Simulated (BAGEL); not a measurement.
# C2H5F (SMILES CCF): a chain of runs

Aim: a single-point energy (HF/aug-cc-pVDZ), then the energy (CASSCF(2,2)/aug-cc-pVDZ) of C2H5F. 

The calculation is run with BAGEL 1.2.2.

**Experimental background.**

From NIST CCCBDB, for the gas: dipole moment 1.96 D.

How close the calculation comes is told below.

## 1. Starting point

The species is C2H5F (8 atoms), meant as a singlet with charge 0. As SMILES, `CCF`. The coordinates come from a PBE0-D4/def2-TZVP relaxation.

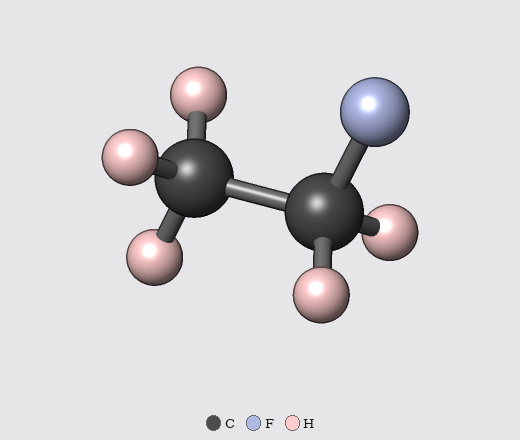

Viewed from a chosen angle; carbon dark grey, fluorine light blue, hydrogen pink.

## 2. A single-point energy at HF/aug-cc-pVDZ (density fitting with cc-pvtz-jkfit) (run 1)

Input file job.json:

```json
{ "bagel": [

{
  "title": "molecule",
  "basis": "aug-cc-pvdz.json",
  "df_basis": "cc-pvtz-jkfit",
  "geometry": [
    { "atom": "C", "xyz": [    -0.81579477,     1.07128574,    -0.50002153 ] },
    { "atom": "C", "xyz": [     0.71507237,    -1.13213492,     0.43558187 ] },
    { "atom": "F", "xyz": [     3.14318146,    -0.35224495,     1.03273533 ] },
    { "atom": "H", "xyz": [    -2.72857555,     0.44862098,    -0.96867361 ] },
    { "atom": "H", "xyz": [     0.03514891,     1.88689154,    -2.19283820 ] },
    { "atom": "H", "xyz": [    -0.94542998,     2.53790219,     0.94448512 ] },
    { "atom": "H", "xyz": [     0.87683292,    -2.61065664,    -1.00117690 ] },
    { "atom": "H", "xyz": [    -0.10639158,    -1.95775627,     2.14446121 ] }
  ]
},

{ "title": "hf" },

{ "title": "print", "file": "orbitals.molden", "orbitals": "true" }

]}
```

The basis set aug-cc-pVDZ is read from a file made from the Basis Set Exchange's data (not shown).

On the command line:

```bash
$ BAGEL_NUM_THREADS=1 BAGEL job.json > job.out
```

Log:

```text
* using 1 threads per process

  ===============================================================
  ===============================================================

  *** Geometry ***

  { "atom" : "C", "xyz" : [     -0.815795,      1.071286,     -0.500022 ] },
  { "atom" : "C", "xyz" : [      0.715072,     -1.132135,      0.435582 ] },
  { "atom" : "F", "xyz" : [      3.143181,     -0.352245,      1.032735 ] },
  { "atom" : "H", "xyz" : [     -2.728576,      0.448621,     -0.968674 ] },
  { "atom" : "H", "xyz" : [      0.035149,      1.886892,     -2.192838 ] },
  { "atom" : "H", "xyz" : [     -0.945430,      2.537902,      0.944485 ] },
  { "atom" : "H", "xyz" : [      0.876833,     -2.610657,     -1.001177 ] },
  { "atom" : "H", "xyz" : [     -0.106392,     -1.957756,      2.144461 ] },

  Number of auxiliary basis functions:      387

  Since a DF basis is specified, we compute 2- and 3-index integrals:
    o Being stored without compression. Storage requirement is 0.040 GB

  Number of basis functions:      114
  Number of electrons      :       26

    * METHOD: MOLECULE                             0.17

  *** RHF ***

  === Nuclear Repulsion ===
    79.4159691696

      * DIIS with orbital gradients will be used.

  === RHF iteration (aug-cc-pvdz.json) ===
      0       -177.85478482          0.01834479           0.04
      1       -178.04510773          0.01019230           0.04
      2       -178.10133886          0.00174170           0.04
      3       -178.10318132          0.00086196           0.04
      4       -178.10364794          0.00011201           0.04
      5       -178.10365889          0.00002885           0.04
      6       -178.10365966          0.00000849           0.04
      7       -178.10365974          0.00000281           0.04
      8       -178.10365975          0.00000086           0.04
      9       -178.10365975          0.00000023           0.04
     10       -178.10365975          0.00000006           0.04
     11       -178.10365975          0.00000004           0.04
     12       -178.10365975          0.00000001           0.04
    * SCF iteration converged.

    * Permanent dipole moment:
           (    0.789668,     0.172060,     0.211117) a.u.

    * METHOD: HF                                   0.68

    * METHOD: PRINT                                0.03

  ===============================================================
```

It took 1 s on 1 thread of Arm Neoverse V1, shared host; peak memory 0.14 GiB.

## 3. A single-point energy at CASSCF(2,2)/aug-cc-pVDZ (density fitting with cc-pvtz-jkfit, 2 states averaged) (run 2)

Input file casscf.json:

```json
{ "bagel": [

{
  "title": "molecule",
  "basis": "aug-cc-pvdz.json",
  "df_basis": "cc-pvtz-jkfit",
  "geometry": [
    { "atom": "C", "xyz": [ -0.81579477,  1.07128574, -0.50002153 ] },
    { "atom": "C", "xyz": [  0.71507237, -1.13213492,  0.43558187 ] },
    { "atom": "F", "xyz": [  3.14318146, -0.35224495,  1.03273533 ] },
    { "atom": "H", "xyz": [ -2.72857555,  0.44862098, -0.96867361 ] },
    { "atom": "H", "xyz": [  0.03514891,  1.88689154, -2.19283820 ] },
    { "atom": "H", "xyz": [ -0.94542998,  2.53790219,  0.94448512 ] },
    { "atom": "H", "xyz": [  0.87683292, -2.61065664, -1.00117690 ] },
    { "atom": "H", "xyz": [ -0.10639158, -1.95775627,  2.14446121 ] }
  ]
},
{ "title": "hf" },
{ "title": "casscf", "nstate": 2, "nact": 2, "nclosed": 12, "active": [10, 29], "maxiter": 200, "natocc": true },
{ "title": "print", "file": "orbitals.molden", "orbitals": true }

]}
```

The basis set aug-cc-pVDZ is read from a file made from the Basis Set Exchange's data (not shown).

On the command line:

```bash
$ BAGEL_NUM_THREADS=1 BAGEL casscf.json > casscf.out
```

Log:

```text
* using 1 threads per process

  ===============================================================
  ===============================================================

  *** Geometry ***

  { "atom" : "C", "xyz" : [     -0.815795,      1.071286,     -0.500022 ] },
  { "atom" : "C", "xyz" : [      0.715072,     -1.132135,      0.435582 ] },
  { "atom" : "F", "xyz" : [      3.143181,     -0.352245,      1.032735 ] },
  { "atom" : "H", "xyz" : [     -2.728576,      0.448621,     -0.968674 ] },
  { "atom" : "H", "xyz" : [      0.035149,      1.886892,     -2.192838 ] },
  { "atom" : "H", "xyz" : [     -0.945430,      2.537902,      0.944485 ] },
  { "atom" : "H", "xyz" : [      0.876833,     -2.610657,     -1.001177 ] },
  { "atom" : "H", "xyz" : [     -0.106392,     -1.957756,      2.144461 ] },

  Number of auxiliary basis functions:      387

  Since a DF basis is specified, we compute 2- and 3-index integrals:
    o Being stored without compression. Storage requirement is 0.040 GB

  Number of basis functions:      114
  Number of electrons      :       26

    * METHOD: MOLECULE                             0.17

  *** RHF ***

  === Nuclear Repulsion ===
    79.4159691696

      * DIIS with orbital gradients will be used.

  === RHF iteration (aug-cc-pvdz.json) ===
      0       -177.85478482          0.01834479           0.04
      1       -178.04510773          0.01019230           0.05
      2       -178.10133886          0.00174170           0.05
      3       -178.10318132          0.00086196           0.05
      4       -178.10364794          0.00011201           0.05
      5       -178.10365889          0.00002885           0.05
      6       -178.10365966          0.00000849           0.04
      7       -178.10365974          0.00000281           0.04
      8       -178.10365975          0.00000086           0.04
      9       -178.10365975          0.00000023           0.04
     10       -178.10365975          0.00000006           0.04
     11       -178.10365975          0.00000004           0.05
     12       -178.10365975          0.00000001           0.05
    * SCF iteration converged.

    * Permanent dipole moment:
           (    0.789668,     0.172060,     0.211117) a.u.

    * METHOD: HF                                   0.70

  ---------------------------
      CASSCF calculation
  ---------------------------

    ==== Active orbitals : =====
         Orbital 10
         Orbital 29
    ============================

    * nstate   :      2
    * nclosed  :     12
    * nact     :      2
    * nvirt    :    100
  === CASSCF iteration (aug-cc-pvdz.json) ===

    * Using the second-order algorithm

      0  0      -178.10394405     8.24e-03      0.02
      0  1      -177.44137466     0.00e+00      0.02

      1  0      -178.09912648     1.25e-03      0.42
      1  1      -177.46403615     0.00e+00      0.42

      2  0      -178.09873206     1.38e-03      0.37
      2  1      -177.47770500     0.00e+00      0.37

      3  0      -178.09894866     2.07e-03      0.33
      3  1      -177.52185602     0.00e+00      0.33

      4  0      -178.09424685     2.40e-03      0.41
      4  1      -177.64682567     0.00e+00      0.41

      5  0      -178.09394250     2.06e-03      0.37
      5  1      -177.69925070     0.00e+00      0.37

      6  0      -178.09803966     7.04e-04      0.35
      6  1      -177.70736944     0.00e+00      0.35

      7  0      -178.09698616     4.85e-04      0.41
      7  1      -177.71253255     0.00e+00      0.41

      8  0      -178.09738172     5.21e-06      0.50
      8  1      -177.71229533     0.00e+00      0.50

      9  0      -178.09739015     2.71e-07      0.50
      9  1      -177.71228697     0.00e+00      0.50

     10  0      -178.09739014     2.00e-08      0.53
     10  1      -177.71228697     0.00e+00      0.53

     11  0      -178.09739014     1.43e-09      0.37
     11  1      -177.71228698     0.00e+00      0.37

    * Second-order optimization converged. *

     guess   0:   closed 1.                   open ..
     guess   1:   closed ..                   open 11

  === FCI iteration ===

      0  0      -178.09738146     1.45e-03      0.00
      0  1      -177.71228697     2.66e-05      0.00

      1  0 *    -178.09739014     1.11e-16      0.00
      1  1 *    -177.71228698     1.58e-16      0.00

     * ci vector, state   0, <S^2> = 0.0000
       2.     0.9995258126

     * ci vector, state   1, <S^2> = 0.0000
       ab     0.7067746682
       ba     0.7067746682

    * METHOD: CASSCF                               4.70

    * METHOD: PRINT                                0.03

  ===============================================================
```

Run time: 6 s. Hardware: 1 thread of Arm Neoverse V1, shared host; peak memory 0.14 GiB.

## 4. Outcome

```
                                                                         quantity          value
                                              run 1, HF/aug-cc-pVDZ: total energy  -178.10366 Eh
                                             run 1, HF/aug-cc-pVDZ: dipole moment         2.12 D
                                               run 1, HF/aug-cc-pVDZ: HOMO energy      -13.44 eV
                                               run 1, HF/aug-cc-pVDZ: LUMO energy        0.97 eV
                                             run 1, HF/aug-cc-pVDZ: HOMO–LUMO gap       14.41 eV
                  run 2, CASSCF(2,2)/aug-cc-pVDZ: energy of the lowest of 2 roots  -178.09739 Eh
run 2, CASSCF(2,2)/aug-cc-pVDZ: lowest excitation energy within this active space       10.48 eV
```

In words: At HF/aug-cc-pVDZ: The measured dipole moment is 1.96 D (NIST CCCBDB); the computed value is 0.16 D (8 %) too high. The orbitals (run 2, CASSCF(2,2)/aug-cc-pVDZ) are averaged over several states, so each root lies above its own optimum (it can stand above Hartree-Fock), and forces and dipoles share that bias.
